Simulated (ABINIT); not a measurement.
**Positron calculation, with input and output: ZnGa3 (part 1 of 2)**

ZnGa3 (4 atoms in the cell), computed with Kohn-Sham DFT of a periodic cell, LDA, JTH PAW LDA v2.0, no spin polarisation (ABINIT 10.8.3).

The structure derives from a Materials Project entry.

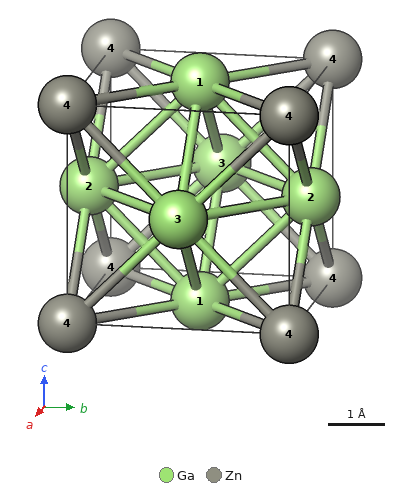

*The structure (ball-and-stick view of the cell of the calculation, seen slightly off an axis; atoms are numbered from 1 in the order of the input). An atom can appear more than once, as a periodic image.*

Near neighbours in the periodic cell (some may lie outside the picture): Ga has 8 Ga at 2.88 Å and 4 Zn at 2.88 Å; Zn has 12 Ga at 2.88 Å.

### Summary

| quantity | value |
| --- | --- |
| outcome | converged |
| space group (tolerance 0.01 Å) | Pm-3m (221) |
| electrons treated | 51 |
| free energy | −8229.0548 eV |
| positron lifetime (one of the program's estimates) | 157.5 ps |
| Fermi energy | 7.053 eV |
| gap on the k-point mesh | none (metallic) |
| pressure | −3.25 GPa |
| largest force (length of the vector) | under 0.001 eV/Å |
| hardware | 1 thread of Arm Neoverse V1, 112 GiB of memory available, shared host |
| wall time | 27 s |
| peak memory | 0.09 GiB |

### Notes

Points of doubt noted for this run: cutoff too low for stress; PAW basis incomplete for positron.

### Input
```
ndtset 2

pp_dirpath "./"
pseudos "Ga.LDA_PW-JTH.xml, Zn.LDA_PW-JTH.xml"

acell 3*1.0
rprim
     7.6928147625     0.0000000000     0.0000000000
     0.0000000000     7.6928147625     0.0000000000
     0.0000000000     0.0000000000     7.6928147625
ntypat 2
znucl 31 30
natom 4
typat 1 1 1 2
xred
            1/2            1/2            0.0
            1/2            0.0            1/2
            0.0            1/2            1/2
            0.0            0.0            0.0

ecut 435.382180 eV
pawecutdg 32.0

ixc 7

nstep 80

iomode 3
prteig 0
prtebands 0
prtwf 0

kptopt1 1
ngkpt1 5 5 5
nshiftk1 1
shiftk1 0.0 0.0 0.0
nband1 31
occopt1 7
tsmear1 0.1 eV
tolvrs1 1.0e-10
prtden1 1

positron2 1
ixcpositron2 11
getden2 1
kptopt2 0
nkpt2 1
kpt2 0.0 0.0 0.0
nband2 1
occopt2 2
occ2 1.0
posocc2 1.0
toldfe2 1.0e-7
nline2 10
nnsclo2 2
optforces2 0
optstress2 0
prtden2 0
```

Launched with:
```bash
abinit run.abi > log 2>&1
```

### Log
```
.Version 10.8.3 of ABINIT
 DATASET    1 : space group Pm -3 m (#221); Bravais cP (primitive cubic)
================================================================================
 Values of the parameters that define the memory need for DATASET  1.
     intxc =       0    ionmov =       0      iscf =      17    lmnmax =      18
     lnmax =       6     mgfft =      30  mpssoang =       3    mqgrid =    3001
     natom =       4  nloc_mem =       2    nspden =       1   nspinor =       1
    nsppol =       1      nsym =      48    n1xccc =       1    ntypat =       2
    occopt =       7   xclevel =       1
       mpw =        1400          nfft =       27000          nkpt =          10
 PAW method is used; the additional fine FFT grid is defined by:
   mgfftf=        40    nfftf =     64000
================================================================================
================================================================================

 DATASET    2 : space group Pm -3 m (#221); Bravais cP (primitive cubic)
================================================================================
 Values of the parameters that define the memory need for DATASET  2.
     intxc =       0    ionmov =       0      iscf =      17    lmnmax =      18
     lnmax =       6     mgfft =      30  mpssoang =       3    mqgrid =    3001
     natom =       4  nloc_mem =       2    nspden =       1   nspinor =       1
    nsppol =       1      nsym =      48    n1xccc =       1    ntypat =       2
    occopt =       2   xclevel =       1
       mpw =         679          nfft =       27000          nkpt =           1
 PAW method is used; the additional fine FFT grid is defined by:
   mgfftf=        40    nfftf =     64000
================================================================================
================================================================================

--------------------------------------------------------------------------------
------------- Echo of variables that govern the present computation ------------
--------------------------------------------------------------------------------
 -outvars: echo values of preprocessed input variables --------
            acell      1.0000000000E+00  1.0000000000E+00  1.0000000000E+00 Bohr
              amu      6.97230000E+01  6.53900000E+01
             ecut      1.60000000E+01 Hartree
           getden1          0
           getden2          1
              ixc           7
      ixcpositron1          1
      ixcpositron2         11
           jdtset        1    2
           kptopt1          1
           kptopt2          0
         kptrlatt        5    0    0      0    5    0      0    0    5
          kptrlen1     3.84640738E+01
          kptrlen2     3.00000000E+01
            natom           4
            nband1         31
            nband2          1
           ndtset           2
            ngfft          30      30      30
          ngfftdg          40      40      40
             nkpt1         10
             nkpt2          1
            nline1          4
            nline2         10
           nnsclo1          0
           nnsclo2          2
            nstep          80
             nsym          48
           ntypat           2
           occopt1          7
           occopt2          2
        optforces1          2
        optforces2          0
        optstress1          1
        optstress2          0
        pawecutdg      3.20000000E+01 Hartree
         positron1          0
         positron2          1
           prtden1          1
           prtden2          0
        prtebands           0
           prteig           0
            prtwf           0
            rprim      7.6928147625E+00  0.0000000000E+00  0.0000000000E+00
                       0.0000000000E+00  7.6928147625E+00  0.0000000000E+00
                       0.0000000000E+00  0.0000000000E+00  7.6928147625E+00
           shiftk1     0.00000000E+00  0.00000000E+00  0.00000000E+00
           shiftk2     5.00000000E-01  5.00000000E-01  5.00000000E-01
          spgroup         221
           toldfe1     0.00000000E+00 Hartree
           toldfe2     1.00000000E-07 Hartree
           tolvrs1     1.00000000E-10
           tolvrs2     0.00000000E+00
           tsmear1     3.67493222E-03 Hartree
           tsmear2     1.00000000E-02 Hartree
            typat      1  1  1  2
           useylm           1
           xangst      2.0354311286E+00  2.0354311286E+00  0.0000000000E+00
                       2.0354311286E+00  0.0000000000E+00  2.0354311286E+00
                       0.0000000000E+00  2.0354311286E+00  2.0354311286E+00
                       0.0000000000E+00  0.0000000000E+00  0.0000000000E+00
            xcart      3.8464073812E+00  3.8464073812E+00  0.0000000000E+00
                       3.8464073812E+00  0.0000000000E+00  3.8464073812E+00
                       0.0000000000E+00  3.8464073812E+00  3.8464073812E+00
                       0.0000000000E+00  0.0000000000E+00  0.0000000000E+00
             xred      5.0000000000E-01  5.0000000000E-01  0.0000000000E+00
                       5.0000000000E-01  0.0000000000E+00  5.0000000000E-01
                       0.0000000000E+00  5.0000000000E-01  5.0000000000E-01
                       0.0000000000E+00  0.0000000000E+00  0.0000000000E+00
            znucl       31.00000   30.00000

================================================================================

 chkinp: Checking input parameters for consistency, jdtset=   1.

 chkinp: Checking input parameters for consistency, jdtset=   2.

================================================================================
== DATASET  1 ==================================================================

--- !DatasetInfo
iteration_state: {dtset: 1, }
dimensions: {natom: 4, nkpt: 10, mband: 31, nsppol: 1, nspinor: 1, nspden: 1, mpw: 1400, }
cutoff_energies: {ecut:  16.0, pawecutdg:  32.0, }
electrons: {nelect:   5.10000000E+01, charge:   0.00000000E+00, occopt:   7.00000000E+00, tsmear:   3.67493222E-03, }
meta: {optdriver: 0, ionmov: 0, optcell: 0, iscf: 17, paral_kgb: 0, }
...

 Exchange-correlation functional for the present dataset will be:
  LDA: Perdew-Wang 92 LSD fit to Ceperley-Alder data - ixc=7
  J.P.Perdew and Y.Wang, PRB 45, 13244 (1992)

 Real(R)+Recip(G) space primitive vectors, cartesian coordinates (Bohr,Bohr^-1):
 R(1)=  7.6928148  0.0000000  0.0000000  G(1)=  0.1299914  0.0000000  0.0000000
 R(2)=  0.0000000  7.6928148  0.0000000  G(2)=  0.0000000  0.1299914  0.0000000
 R(3)=  0.0000000  0.0000000  7.6928148  G(3)=  0.0000000  0.0000000  0.1299914
 Unit cell volume ucvol=  4.5525615E+02 bohr^3
 Angles (23,13,12)=  9.00000000E+01  9.00000000E+01  9.00000000E+01 degrees

 Coarse grid specifications (used for wave-functions):

 getcut: wavevector=  0.0000  0.0000  0.0000  ngfft=  30  30  30
         ecut(hartree)=     16.000   => boxcut(ratio)=   2.16576

 Fine grid specifications (used for densities):

 getcut: wavevector=  0.0000  0.0000  0.0000  ngfft=  40  40  40
         ecut(hartree)=     32.000   => boxcut(ratio)=   2.04190

--- Pseudopotential description ------------------------------------------------
- pspini: atom type   1  psp file is ./Ga.LDA_PW-JTH.xml
 Pseudopotential format is: paw10
 basis_size (lnmax)=  6 (lmn_size= 18), orbitals=   0   0   1   1   2   2
 Spheres core radius: rc_sph= 2.10359248
 Shapefunction is BESSEL type: shapef(r,l)=aa(1,l)*jl(q(1,l)*r)+aa(2,l)*jl(q(2,l)*r)
 Radius for shape functions =  1.80829011
 Compensation charge density is not taken into account in XC energy/potential

- pspini: atom type   2  psp file is ./Zn.LDA_PW-JTH.xml
 Pseudopotential format is: paw10
 basis_size (lnmax)=  6 (lmn_size= 18), orbitals=   0   0   1   1   2   2
 Spheres core radius: rc_sph= 2.30769763
 Shapefunction is SIN type: shapef(r)=[sin(pi*r/rshp)/(pi*r/rshp)]**2
 Radius for shape functions =  1.80965103
 Compensation charge density is not taken into account in XC energy/potential

   3.76748203E+03                                ecore*ucvol(ha*bohr**3)
--------------------------------------------------------------------------------

================================================================================

--- !BeginCycle
iteration_state: {dtset: 1, }
solver: {iscf: 17, nstep: 80, nline: 4, wfoptalg: 10, }
tolerances: {tolvrs: 1.00E-10, }
...

     iter   Etot(hartree)      deltaE(h)  residm     nres2
 ETOT  1  -301.80211335947    -3.018E+02 1.901E+00 1.992E+00
 ETOT  2  -302.41683418048    -6.147E-01 1.273E-01 5.487E-01
 ETOT  3  -302.41166606060     5.168E-03 4.169E-02 1.311E-01
 ETOT  4  -302.41148228157     1.838E-04 4.901E-03 5.252E-03
 ETOT  5  -302.41220705120    -7.248E-04 7.298E-03 8.332E-03
 ETOT  6  -302.41214786671     5.918E-05 4.692E-03 8.864E-04
 ETOT  7  -302.41217797488    -3.011E-05 3.319E-03 1.774E-04
 ETOT  8  -302.41218115873    -3.184E-06 2.606E-04 4.942E-05
 ETOT  9  -302.41218579529    -4.637E-06 5.612E-04 1.291E-04
 ETOT 10  -302.41218458932     1.206E-06 2.748E-04 6.299E-06
 ETOT 11  -302.41218452875     6.057E-08 2.306E-04 5.409E-07
 ETOT 12  -302.41218455560    -2.685E-08 2.626E-04 1.604E-06
 ETOT 13  -302.41218454448     1.112E-08 8.837E-05 4.386E-08
 ETOT 14  -302.41218454405     4.326E-10 2.512E-04 3.545E-09
 ETOT 15  -302.41218454411    -6.617E-11 6.713E-05 4.060E-10
 ETOT 16  -302.41218454417    -6.048E-11 2.228E-04 2.659E-10
 ETOT 17  -302.41218454417     4.718E-12 4.881E-05 6.688E-12

 At SCF step   17       nres2   =  6.69E-12 < tolvrs=  1.00E-10 =>converged.

 Cartesian components of stress tensor (hartree/bohr^3)
  sigma(1 1)=  1.10476107E-04  sigma(3 2)=  0.00000000E+00
  sigma(2 2)=  1.10476107E-04  sigma(3 1)=  0.00000000E+00
  sigma(3 3)=  1.10476107E-04  sigma(2 1)=  0.00000000E+00

--- !ResultsGS
iteration_state: {dtset: 1, }
comment   : Summary of ground state results
lattice_vectors:
- [  7.6928148,   0.0000000,   0.0000000, ]
- [  0.0000000,   7.6928148,   0.0000000, ]
- [  0.0000000,   0.0000000,   7.6928148, ]
lattice_lengths: [   7.69281,    7.69281,    7.69281, ]
lattice_angles: [ 90.000,  90.000,  90.000, ] # degrees, (23, 13, 12)
lattice_volume:   4.5525615E+02
convergence: {deltae:  4.718E-12, res2:  6.688E-12, residm:  4.881E-05, diffor: null, }
etotal    :  -3.02412185E+02
entropy   :   0.00000000E+00
fermie    :   2.59188981E-01
cartesian_stress_tensor: # hartree/bohr^3
- [  1.10476107E-04,   0.00000000E+00,   0.00000000E+00, ]
- [  0.00000000E+00,   1.10476107E-04,   0.00000000E+00, ]
- [  0.00000000E+00,   0.00000000E+00,   1.10476107E-04, ]
pressure_GPa:  -3.2503E+00
xred      :
- [  5.0000E-01,   5.0000E-01,   0.0000E+00, Ga]
- [  5.0000E-01,   0.0000E+00,   5.0000E-01, Ga]
- [  0.0000E+00,   5.0000E-01,   5.0000E-01, Ga]
- [  0.0000E+00,   0.0000E+00,   0.0000E+00, Zn]
cartesian_forces: # hartree/bohr
- [ -0.00000000E+00,  -0.00000000E+00,  -0.00000000E+00, ]
- [ -0.00000000E+00,  -0.00000000E+00,  -0.00000000E+00, ]
- [ -0.00000000E+00,  -0.00000000E+00,  -0.00000000E+00, ]
- [ -0.00000000E+00,  -0.00000000E+00,  -0.00000000E+00, ]
force_length_stats: {min:   0.00000000E+00, max:   0.00000000E+00, mean:   0.00000000E+00, }
...

 Integrated electronic density in atomic spheres:
 ------------------------------------------------
 Atom  Sphere_radius  Integrated_density
    1        2.10359         11.02411223
    2        2.10359         11.02411223
    3        2.10359         11.02411223
    4        2.30770         10.70141909

================================================================================

 ----iterations are completed or convergence reached----
```
